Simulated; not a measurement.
# SiGe₂H (quartet): PBE, r2SCAN, PBE0, B3LYP, r2SCAN0 over vertical spin and charge gaps and displaced geometries, cc-pVDZ, part 2 of 3

Gaussian basis; cc-pVDZ, all electrons in the functionals. Earlier steps stand in the parts before.

## Step 15: r2SCAN, displaced geometry v2

File in.yaml:

```yaml
crystal:
  periodic: [false, false, false]
  atoms:
    - {symbol: Ge, position_ang: [0.064552, -0.207257, 2.560172]}
    - {symbol: Si, position_ang: [-0.100303, -0.445012, 0.240547]}
    - {symbol: Ge, position_ang: [-0.023703, -0.247098, -2.073966]}
    - {symbol: H, position_ang: [0.059454, 0.899367, -0.726752]}
basis:
  gaussian: {orbitals: cc-pVDZ}
magnetization: {spin_polarized: true, initial_magnetization: 3}
hamiltonian: {xc: {name: r2SCAN}}
output: {forces: true}
```

Started as:

```console
dft run in.yaml --threads 1 --pin off --events-out ev --progress --plain --max-ram 2393MiB
```

Log:

```text
Functional definition: r2SCAN
  name "r2SCAN"
  cite "Furness, Kaplan, Ning, Perdew & Sun, J. Phys. Chem. Lett. 11, 8208 (2020) doi:10.1021/acs.jpclett.0c02405"
  cite "Furness, Kaplan, Ning, Perdew & Sun, J. Phys. Chem. Lett. 11, 9248 (2020) doi:10.1021/acs.jpclett.0c03077"
  parent r2scan
  parameter k0 = 0.174
  parameter k1 = 0.065
  parameter a1 = 4.9479
  exchange = r2scan_x(k0 = k0, k1 = k1, a1 = a1)
  correlation = r2scan_c
886 factors; integrals over basis functions are off by at most 1.3e-3 eV
mean field evaluation 1: about -120923.6909 eV, gradient 8.0e0 eV
mean field evaluation 2: about -120923.3644 eV, gradient 1.0e1 eV
mean field evaluation 4: about -120924.2823 eV, gradient 1.0e0 eV
mean field evaluation 8: about -120924.2935 eV, gradient 3.3e-2 eV
mean field evaluation 16: about -120924.2935 eV, gradient 1.5e-4 eV
mean field evaluation 32: about -120923.7585 eV, gradient 4.5e-1 eV
mean field -120924.29349560 eV, -4443.8858205333 hartree, gradient 2.1e-5 eV, S^2 3.767205; 3 other end points of the search recorded, 0 dependent functions left out
the calculation of the forces begins
reference -120924.29350680 eV, -4443.8858209450 hartree; 41, 38 occupied and 36, 39 virtual orbitals, 886 factors
Total energy: -120924.29350680 eV, -4443.8858209450 hartree
Atom 0 at     0.064552    -0.207257     2.560172 Å, force    -0.009608     0.051736     0.222588 eV/Å
Atom 1 at    -0.100303    -0.445012     0.240547 Å, force    -0.024050    -0.489863     0.161080 eV/Å
Atom 2 at    -0.023703    -0.247098    -2.073966 Å, force    -0.041167    -0.139951    -0.303213 eV/Å
Atom 3 at     0.059454     0.899367    -0.726752 Å, force     0.074826     0.578079    -0.080455 eV/Å
Dipole moment:    -0.013377    -0.006169    -0.189626 e Å
```

Wall time 19 s (1 thread of Arm Neoverse V1, shared host).

From the report: ⟨S²⟩ of the determinant 3.767 (pure quartet: 3.75).

From charge 0, quartet: +2.4 kJ/mol.

## Step 16: PBE0, charge 0, quartet

File in.yaml:

```yaml
crystal:
  periodic: [false, false, false]
  atoms:
    - {symbol: Ge, position_ang: [-0.000016, -0.231006, 2.569331]}
    - {symbol: Si, position_ang: [0.000003, -0.477135, 0.238112]}
    - {symbol: Ge, position_ang: [-0.000017, -0.246797, -2.068221]}
    - {symbol: H, position_ang: [0.000031, 0.954938, -0.739221]}
basis:
  gaussian: {orbitals: cc-pVDZ}
magnetization: {spin_polarized: true, initial_magnetization: 3}
hamiltonian: {xc: {name: PBE0}}
output: {forces: true, orbitals: {seedname: orbitals}}
```

Launched as before.

Log:

```text
Functional definition: PBE0
  name "PBE0"
  cite "Adamo & Barone, J. Chem. Phys. 110, 6158 (1999) doi:10.1063/1.478522"
  cite "Perdew, Burke & Ernzerhof, Phys. Rev. Lett. 77, 3865 (1996) doi:10.1103/PhysRevLett.77.3865"
  parent pbe
  parameter a = 0.25
  parameter kappa = 0.804
  parameter beta = 0.06672455060314922
  exchange = (1 - a)*pbe_x(kappa = kappa, mu = beta*pi^2/3) + a*exact_x
  correlation = pbe_c(beta = beta)
886 factors; integrals over basis functions are off by at most 1.3e-3 eV
mean field evaluation 1: about -120907.6968 eV, gradient 6.1e0 eV
mean field evaluation 2: about -120907.7110 eV, gradient 6.3e0 eV
mean field evaluation 4: about -120908.0761 eV, gradient 5.6e-1 eV
mean field evaluation 8: about -120908.0928 eV, gradient 5.7e-2 eV
mean field evaluation 16: about -120908.0928 eV, gradient 1.6e-4 eV
mean field evaluation 32: about -120908.0759 eV, gradient 1.0e0 eV
mean field -120908.09283975 eV, -4443.2904574121 hartree, gradient 3.0e-5 eV, S^2 3.760769; 2 other end points of the search recorded, 0 dependent functions left out
the calculation of the forces begins
reference -120908.09286459 eV, -4443.2904583249 hartree; 41, 38 occupied and 36, 39 virtual orbitals, 886 factors
Total energy: -120908.09286459 eV, -4443.2904583249 hartree
Atom 0 at    -0.000016    -0.231006     2.569331 Å, force     0.000007     0.018520     0.139448 eV/Å
Atom 1 at     0.000003    -0.477135     0.238112 Å, force    -0.000013    -0.123558     0.097660 eV/Å
Atom 2 at    -0.000017    -0.246797    -2.068221 Å, force     0.000006    -0.013229    -0.219128 eV/Å
Atom 3 at     0.000031     0.954938    -0.739221 Å, force     0.000000     0.118266    -0.017980 eV/Å
Dipole moment:     0.000001    -0.032682    -0.185234 e Å
```

It took 12 s on 1 thread of Arm Neoverse V1, shared host.

From the report: ⟨S²⟩ of the determinant 3.761 (pure quartet: 3.75).

## Step 17: PBE0, charge 0, doublet

in.yaml, as its differences from that of step 16:

```diff
@@ -9,4 +9,4 @@
   gaussian: {orbitals: cc-pVDZ}
-magnetization: {spin_polarized: true, initial_magnetization: 3}
+magnetization: {spin_polarized: true, initial_magnetization: 1}
 hamiltonian: {xc: {name: PBE0}}
-output: {forces: true, orbitals: {seedname: orbitals}}
+output: {orbitals: {seedname: orbitals}}
```

Launched as before.

Log, shortened:

```text
Functional definition: PBE0
  name "PBE0"
  cite "Adamo & Barone, J. Chem. Phys. 110, 6158 (1999) doi:10.1063/1.478522"
  cite "Perdew, Burke & Ernzerhof, Phys. Rev. Lett. 77, 3865 (1996) doi:10.1103/PhysRevLett.77.3865"
  parent pbe
[...]
886 factors; integrals over basis functions are off by at most 1.3e-3 eV
[...]
mean field -120908.74777352 eV, -4443.3145257840 hartree, gradient 9.5e-6 eV, S^2 0.974285; 6 other end points of the search recorded, 0 dependent functions left out
reference -120908.74779613 eV, -4443.3145266150 hartree; 40, 39 occupied and 37, 38 virtual orbitals, 886 factors
Total energy: -120908.74779613 eV, -4443.3145266150 hartree
```

It took 14 s on 1 thread of Arm Neoverse V1, shared host.

From the report: ⟨S²⟩ of the determinant 0.974 (pure doublet: 0.75).

From charge 0, quartet: -63.2 kJ/mol.

The fields below are evaluated on a grid from the run's orbitals.

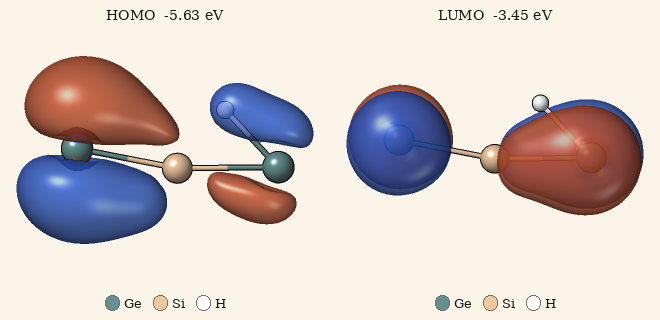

Frontier orbitals at PBE0/cc-pVDZ (alpha spin); each surface holds 70 % of the orbital's density, blue and red mark the sign.

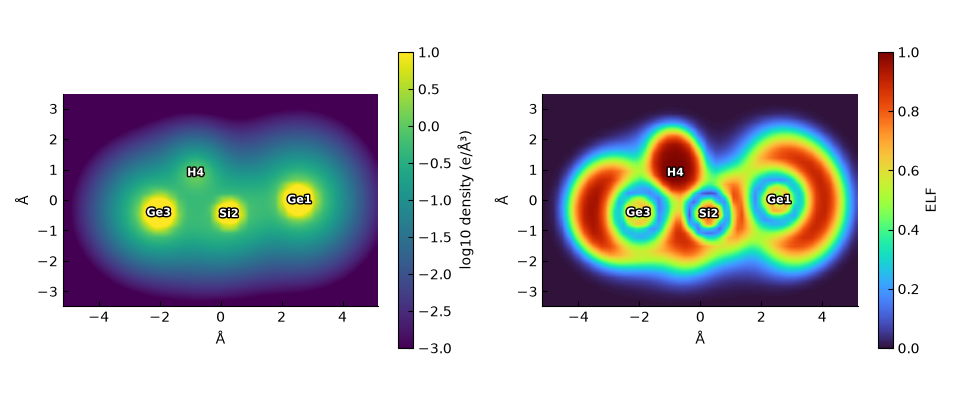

Density (left) and ELF (right) in a plane through or near 4 of the atoms.

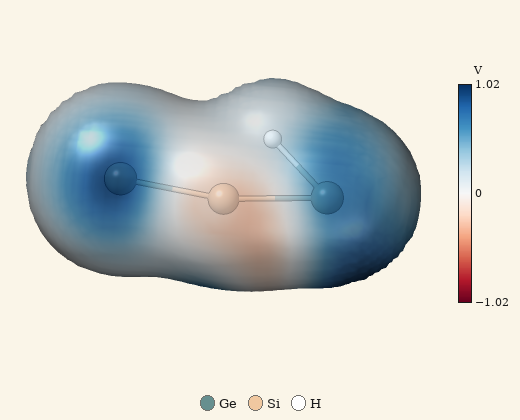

Electrostatic potential on the surface of density 0.002 e/bohr³; red is low, blue high. It runs from -0.27 V near Si2 to 1.02 V near Ge3.

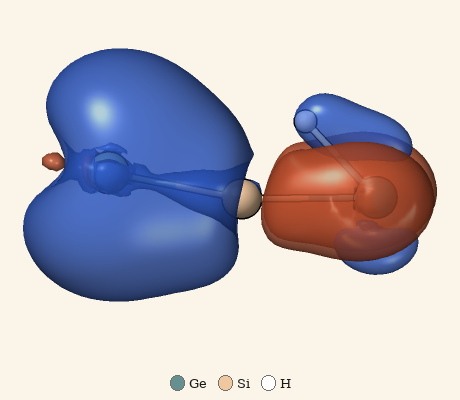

Spin density at ±0.01 e/Å³ (alpha excess blue, beta excess red).

## Step 18: PBE0, charge 0, sextet

in.yaml, as its differences from that of step 17:

```diff
@@ -9,4 +9,4 @@
   gaussian: {orbitals: cc-pVDZ}
-magnetization: {spin_polarized: true, initial_magnetization: 1}
+magnetization: {spin_polarized: true, initial_magnetization: 5}
 hamiltonian: {xc: {name: PBE0}}
-output: {orbitals: {seedname: orbitals}}
+output: {forces: true, orbitals: {seedname: orbitals}}
```

Launched as before.

Log:

```text
Functional definition: PBE0
  name "PBE0"
  cite "Adamo & Barone, J. Chem. Phys. 110, 6158 (1999) doi:10.1063/1.478522"
  cite "Perdew, Burke & Ernzerhof, Phys. Rev. Lett. 77, 3865 (1996) doi:10.1103/PhysRevLett.77.3865"
  parent pbe
  parameter a = 0.25
  parameter kappa = 0.804
  parameter beta = 0.06672455060314922
  exchange = (1 - a)*pbe_x(kappa = kappa, mu = beta*pi^2/3) + a*exact_x
  correlation = pbe_c(beta = beta)
886 factors; integrals over basis functions are off by at most 1.3e-3 eV
mean field evaluation 1: about -120904.9735 eV, gradient 5.6e0 eV
mean field evaluation 2: about -120904.9914 eV, gradient 5.8e0 eV
mean field evaluation 4: about -120905.3172 eV, gradient 7.9e-1 eV
mean field evaluation 8: about -120905.3407 eV, gradient 1.4e-1 eV
mean field evaluation 16: about -120905.3413 eV, gradient 1.9e-3 eV
mean field evaluation 32: about -120905.3448 eV, gradient 5.1e-2 eV
mean field evaluation 64: about -120905.3457 eV, gradient 2.6e-4 eV
mean field -120905.34568029 eV, -4443.1895011640 hartree, gradient 1.8e-7 eV, S^2 8.758409; 6 other end points of the search recorded, 0 dependent functions left out
the calculation of the forces begins
reference -120905.34570696 eV, -4443.1895021439 hartree; 42, 37 occupied and 35, 40 virtual orbitals, 886 factors
Total energy: -120905.34570696 eV, -4443.1895021439 hartree
Atom 0 at    -0.000016    -0.231006     2.569331 Å, force    -0.258030     0.455366     1.195247 eV/Å
Atom 1 at     0.000003    -0.477135     0.238112 Å, force     0.465498    -0.708592     0.427215 eV/Å
Atom 2 at    -0.000017    -0.246797    -2.068221 Å, force    -0.300067     0.319114    -2.013147 eV/Å
Atom 3 at     0.000031     0.954938    -0.739221 Å, force     0.092599    -0.065887     0.390684 eV/Å
Dipole moment:     0.006567     0.025778    -0.093624 e Å
```

Wall time 47 s (1 thread of Arm Neoverse V1, shared host); peak memory 0.31 GiB.

From the report: ⟨S²⟩ of the determinant 8.758 (pure sextet: 8.75).

From charge 0, quartet: +265.1 kJ/mol.

## Step 19: PBE0, charge 1, triplet

in.yaml, as its differences from that of step 18:

```diff
@@ -9,3 +9,4 @@
   gaussian: {orbitals: cc-pVDZ}
-magnetization: {spin_polarized: true, initial_magnetization: 5}
+total_charge: 1
+magnetization: {spin_polarized: true, initial_magnetization: 2}
 hamiltonian: {xc: {name: PBE0}}
```

The command is unchanged.

Log:

```text
Functional definition: PBE0
  name "PBE0"
  cite "Adamo & Barone, J. Chem. Phys. 110, 6158 (1999) doi:10.1063/1.478522"
  cite "Perdew, Burke & Ernzerhof, Phys. Rev. Lett. 77, 3865 (1996) doi:10.1103/PhysRevLett.77.3865"
  parent pbe
  parameter a = 0.25
  parameter kappa = 0.804
  parameter beta = 0.06672455060314922
  exchange = (1 - a)*pbe_x(kappa = kappa, mu = beta*pi^2/3) + a*exact_x
  correlation = pbe_c(beta = beta)
886 factors; integrals over basis functions are off by at most 1.3e-3 eV
mean field evaluation 1: about -120898.7787 eV, gradient 1.5e1 eV
mean field evaluation 2: about -120896.3858 eV, gradient 2.2e1 eV
mean field evaluation 4: about -120900.9683 eV, gradient 2.6e0 eV
mean field evaluation 8: about -120901.0571 eV, gradient 1.6e-1 eV
mean field evaluation 16: about -120901.0580 eV, gradient 5.9e-4 eV
mean field evaluation 32: about -120900.9865 eV, gradient 6.0e-1 eV
mean field -120901.05802563 eV, -4443.0319327615 hartree, gradient 1.2e-5 eV, S^2 2.007147; 7 other end points of the search recorded, 0 dependent functions left out
the calculation of the forces begins
reference -120901.05805120 eV, -4443.0319337010 hartree; 40, 38 occupied and 37, 39 virtual orbitals, 886 factors
Total energy: -120901.05805120 eV, -4443.0319337010 hartree
Atom 0 at    -0.000016    -0.231006     2.569331 Å, force    -0.000004     0.120002     0.851943 eV/Å
Atom 1 at     0.000003    -0.477135     0.238112 Å, force     0.000001    -0.334302    -0.496418 eV/Å
Atom 2 at    -0.000017    -0.246797    -2.068221 Å, force    -0.000001     0.003958    -0.303308 eV/Å
Atom 3 at     0.000031     0.954938    -0.739221 Å, force     0.000004     0.210343    -0.052216 eV/Å
Dipole moment:     0.000001    -0.011657    -0.130298 e Å
```

It took 17 s on 1 thread of Arm Neoverse V1, shared host.

From the report: ⟨S²⟩ of the determinant 2.007 (pure triplet: 2.00).

From charge 0, quartet: +678.8 kJ/mol.

## Step 20: PBE0, charge 1, quintet

in.yaml, as its differences from that of step 19:

```diff
@@ -10,3 +10,3 @@
 total_charge: 1
-magnetization: {spin_polarized: true, initial_magnetization: 2}
+magnetization: {spin_polarized: true, initial_magnetization: 4}
 hamiltonian: {xc: {name: PBE0}}
```

The command is unchanged.

Log:

```text
Functional definition: PBE0
  name "PBE0"
  cite "Adamo & Barone, J. Chem. Phys. 110, 6158 (1999) doi:10.1063/1.478522"
  cite "Perdew, Burke & Ernzerhof, Phys. Rev. Lett. 77, 3865 (1996) doi:10.1103/PhysRevLett.77.3865"
  parent pbe
  parameter a = 0.25
  parameter kappa = 0.804
  parameter beta = 0.06672455060314922
  exchange = (1 - a)*pbe_x(kappa = kappa, mu = beta*pi^2/3) + a*exact_x
  correlation = pbe_c(beta = beta)
886 factors; integrals over basis functions are off by at most 1.3e-3 eV
mean field evaluation 1: about -120897.8518 eV, gradient 1.4e1 eV
mean field evaluation 2: about -120895.3751 eV, gradient 2.1e1 eV
mean field evaluation 4: about -120899.8332 eV, gradient 2.4e0 eV
mean field evaluation 8: about -120899.9188 eV, gradient 1.7e-1 eV
mean field evaluation 16: about -120899.9198 eV, gradient 1.2e-3 eV
mean field -120899.91976737 eV, -4442.9901025420 hartree, gradient 8.4e-5 eV, S^2 6.008409; 0 other end points of the search recorded, 0 dependent functions left out
the calculation of the forces begins
reference -120899.91979424 eV, -4442.9901035295 hartree; 41, 37 occupied and 36, 40 virtual orbitals, 886 factors
Total energy: -120899.91979424 eV, -4442.9901035295 hartree
Atom 0 at    -0.000016    -0.231006     2.569331 Å, force     0.000004     0.003088     0.158161 eV/Å
Atom 1 at     0.000003    -0.477135     0.238112 Å, force    -0.000003    -0.027884     0.441445 eV/Å
Atom 2 at    -0.000017    -0.246797    -2.068221 Å, force    -0.000001    -0.013986    -0.683430 eV/Å
Atom 3 at     0.000031     0.954938    -0.739221 Å, force     0.000000     0.038782     0.083824 eV/Å
Dipole moment:     0.000001     0.029646    -0.135818 e Å
```

It took 8.5 s on 1 thread of Arm Neoverse V1, shared host.

From the report: ⟨S²⟩ of the determinant 6.008 (pure quintet: 6.00).

From charge 0, quartet: +788.6 kJ/mol.

## Step 21: PBE0, displaced geometry v1

File in.yaml:

```yaml
crystal:
  periodic: [false, false, false]
  atoms:
    - {symbol: Ge, position_ang: [0.002321, -0.232851, 2.591552]}
    - {symbol: Si, position_ang: [0.001507, -0.495122, 0.249179]}
    - {symbol: Ge, position_ang: [0.049451, -0.205474, -2.099767]}
    - {symbol: H, position_ang: [-0.053278, 0.933447, -0.740964]}
basis:
  gaussian: {orbitals: cc-pVDZ}
magnetization: {spin_polarized: true, initial_magnetization: 3}
hamiltonian: {xc: {name: PBE0}}
output: {orbitals: {seedname: orbitals}}
```

Same command.

Log, shortened:

```text
Functional definition: PBE0
  name "PBE0"
  cite "Adamo & Barone, J. Chem. Phys. 110, 6158 (1999) doi:10.1063/1.478522"
  cite "Perdew, Burke & Ernzerhof, Phys. Rev. Lett. 77, 3865 (1996) doi:10.1103/PhysRevLett.77.3865"
  parent pbe
[...]
886 factors; integrals over basis functions are off by at most 1.3e-3 eV
[...]
mean field -120908.08712499 eV, -4443.2902473985 hartree, gradient 4.1e-5 eV, S^2 3.761117; 2 other end points of the search recorded, 0 dependent functions left out
reference -120908.08714990 eV, -4443.2902483137 hartree; 41, 38 occupied and 36, 39 virtual orbitals, 886 factors
Total energy: -120908.08714990 eV, -4443.2902483137 hartree
```

Run time: 9 s. Hardware: 1 thread of Arm Neoverse V1, shared host.

From the report: ⟨S²⟩ of the determinant 3.761 (pure quartet: 3.75).

From charge 0, quartet: +0.6 kJ/mol.

## Step 22: PBE0, displaced geometry v2

File in.yaml:

```yaml
crystal:
  periodic: [false, false, false]
  atoms:
    - {symbol: Ge, position_ang: [0.064552, -0.207257, 2.560172]}
    - {symbol: Si, position_ang: [-0.100303, -0.445012, 0.240547]}
    - {symbol: Ge, position_ang: [-0.023703, -0.247098, -2.073966]}
    - {symbol: H, position_ang: [0.059454, 0.899367, -0.726752]}
basis:
  gaussian: {orbitals: cc-pVDZ}
magnetization: {spin_polarized: true, initial_magnetization: 3}
hamiltonian: {xc: {name: PBE0}}
output: {forces: true, orbitals: {seedname: orbitals}}
```

The command is unchanged.

Log:

```text
Functional definition: PBE0
  name "PBE0"
  cite "Adamo & Barone, J. Chem. Phys. 110, 6158 (1999) doi:10.1063/1.478522"
  cite "Perdew, Burke & Ernzerhof, Phys. Rev. Lett. 77, 3865 (1996) doi:10.1103/PhysRevLett.77.3865"
  parent pbe
  parameter a = 0.25
  parameter kappa = 0.804
  parameter beta = 0.06672455060314922
  exchange = (1 - a)*pbe_x(kappa = kappa, mu = beta*pi^2/3) + a*exact_x
  correlation = pbe_c(beta = beta)
886 factors; integrals over basis functions are off by at most 1.3e-3 eV
mean field evaluation 1: about -120907.6297 eV, gradient 6.4e0 eV
mean field evaluation 2: about -120907.6126 eV, gradient 6.9e0 eV
mean field evaluation 4: about -120908.0466 eV, gradient 5.7e-1 eV
mean field evaluation 8: about -120908.0637 eV, gradient 5.3e-2 eV
mean field evaluation 16: about -120908.0638 eV, gradient 8.3e-4 eV
mean field evaluation 32: about -120907.9597 eV, gradient 8.7e-1 eV
mean field -120908.06376102 eV, -4443.2893887883 hartree, gradient 1.6e-5 eV, S^2 3.761466; 2 other end points of the search recorded, 0 dependent functions left out
the calculation of the forces begins
reference -120908.06378592 eV, -4443.2893897035 hartree; 41, 38 occupied and 36, 39 virtual orbitals, 886 factors
Total energy: -120908.06378592 eV, -4443.2893897035 hartree
Atom 0 at     0.064552    -0.207257     2.560172 Å, force    -0.011543     0.044232     0.208959 eV/Å
Atom 1 at    -0.100303    -0.445012     0.240547 Å, force    -0.022388    -0.506099     0.121627 eV/Å
Atom 2 at    -0.023703    -0.247098    -2.073966 Å, force    -0.046966    -0.188032    -0.265084 eV/Å
Atom 3 at     0.059454     0.899367    -0.726752 Å, force     0.080897     0.649899    -0.065502 eV/Å
Dipole moment:    -0.013554    -0.015512    -0.197165 e Å
```

Wall time 13 s (1 thread of Arm Neoverse V1, shared host).

From the report: ⟨S²⟩ of the determinant 3.761 (pure quartet: 3.75).

From charge 0, quartet: +2.8 kJ/mol.

## Step 23: B3LYP, charge 0, quartet

File in.yaml:

```yaml
crystal:
  periodic: [false, false, false]
  atoms:
    - {symbol: Ge, position_ang: [-0.000016, -0.231006, 2.569331]}
    - {symbol: Si, position_ang: [0.000003, -0.477135, 0.238112]}
    - {symbol: Ge, position_ang: [-0.000017, -0.246797, -2.068221]}
    - {symbol: H, position_ang: [0.000031, 0.954938, -0.739221]}
basis:
  gaussian: {orbitals: cc-pVDZ}
magnetization: {spin_polarized: true, initial_magnetization: 3}
hamiltonian: {xc: {name: B3LYP}}
```

Same command.

Log, shortened:

```text
Functional definition: B3LYP
  name "B3LYP"
  cite "Stephens, Devlin, Chabalowski & Frisch, J. Phys. Chem. 98, 11623 (1994) doi:10.1021/j100096a001"
  cite "Becke, Phys. Rev. A 38, 3098 (1988) doi:10.1103/PhysRevA.38.3098"
  cite "Lee, Yang & Parr, Phys. Rev. B 37, 785 (1988) doi:10.1103/PhysRevB.37.785"
  cite "Vosko, Wilk & Nusair, Can. J. Phys. 58, 1200 (1980) doi:10.1139/p80-159"
[...]
886 factors; integrals over basis functions are off by at most 1.3e-3 eV
[...]
mean field -120928.55163320 eV, -4444.0423042037 hartree, gradient 7.1e-6 eV, S^2 3.756588; 3 other end points of the search recorded, 0 dependent functions left out
reference -120928.55185327 eV, -4444.0423122911 hartree; 41, 38 occupied and 36, 39 virtual orbitals, 886 factors
Total energy: -120928.55185327 eV, -4444.0423122911 hartree
```

Wall time 12 s (1 thread of Arm Neoverse V1, shared host).

From the report: ⟨S²⟩ of the determinant 3.757 (pure quartet: 3.75).

## Step 24: B3LYP, charge 0, doublet

in.yaml, as its differences from that of step 23:

```diff
@@ -9,3 +9,3 @@
   gaussian: {orbitals: cc-pVDZ}
-magnetization: {spin_polarized: true, initial_magnetization: 3}
+magnetization: {spin_polarized: true, initial_magnetization: 1}
 hamiltonian: {xc: {name: B3LYP}}
```

Same command.

Log, shortened:

```text
Functional definition: B3LYP
  name "B3LYP"
  cite "Stephens, Devlin, Chabalowski & Frisch, J. Phys. Chem. 98, 11623 (1994) doi:10.1021/j100096a001"
  cite "Becke, Phys. Rev. A 38, 3098 (1988) doi:10.1103/PhysRevA.38.3098"
  cite "Lee, Yang & Parr, Phys. Rev. B 37, 785 (1988) doi:10.1103/PhysRevB.37.785"
  cite "Vosko, Wilk & Nusair, Can. J. Phys. 58, 1200 (1980) doi:10.1139/p80-159"
[...]
886 factors; integrals over basis functions are off by at most 1.3e-3 eV
[...]
mean field -120929.33172833 eV, -4444.0709721712 hartree, gradient 8.2e-6 eV, S^2 0.825753; 7 other end points of the search recorded, 0 dependent functions left out
reference -120929.33193887 eV, -4444.0709799083 hartree; 40, 39 occupied and 37, 38 virtual orbitals, 886 factors
Total energy: -120929.33193887 eV, -4444.0709799083 hartree
```

It took 16 s on 1 thread of Arm Neoverse V1, shared host.

From the report: ⟨S²⟩ of the determinant 0.826 (pure doublet: 0.75).

From charge 0, quartet: -75.3 kJ/mol.

## Step 25: B3LYP, charge 0, sextet

in.yaml, as its differences from that of step 24:

```diff
@@ -9,3 +9,3 @@
   gaussian: {orbitals: cc-pVDZ}
-magnetization: {spin_polarized: true, initial_magnetization: 1}
+magnetization: {spin_polarized: true, initial_magnetization: 5}
 hamiltonian: {xc: {name: B3LYP}}
```

Same command.

Log, shortened:

```text
Functional definition: B3LYP
  name "B3LYP"
  cite "Stephens, Devlin, Chabalowski & Frisch, J. Phys. Chem. 98, 11623 (1994) doi:10.1021/j100096a001"
  cite "Becke, Phys. Rev. A 38, 3098 (1988) doi:10.1103/PhysRevA.38.3098"
  cite "Lee, Yang & Parr, Phys. Rev. B 37, 785 (1988) doi:10.1103/PhysRevB.37.785"
  cite "Vosko, Wilk & Nusair, Can. J. Phys. 58, 1200 (1980) doi:10.1139/p80-159"
[...]
886 factors; integrals over basis functions are off by at most 1.3e-3 eV
[...]
mean field -120925.66428973 eV, -4443.9361962885 hartree, gradient 7.7e-6 eV, S^2 8.754264; 6 other end points of the search recorded, 0 dependent functions left out
reference -120925.66451297 eV, -4443.9362044921 hartree; 42, 37 occupied and 35, 40 virtual orbitals, 886 factors
Total energy: -120925.66451297 eV, -4443.9362044921 hartree
```

Run time: 25 s. Hardware: 1 thread of Arm Neoverse V1, shared host; peak memory 0.3 GiB.

From the report: ⟨S²⟩ of the determinant 8.754 (pure sextet: 8.75).

From charge 0, quartet: +278.6 kJ/mol.

(Continued in part 3 of 3.)
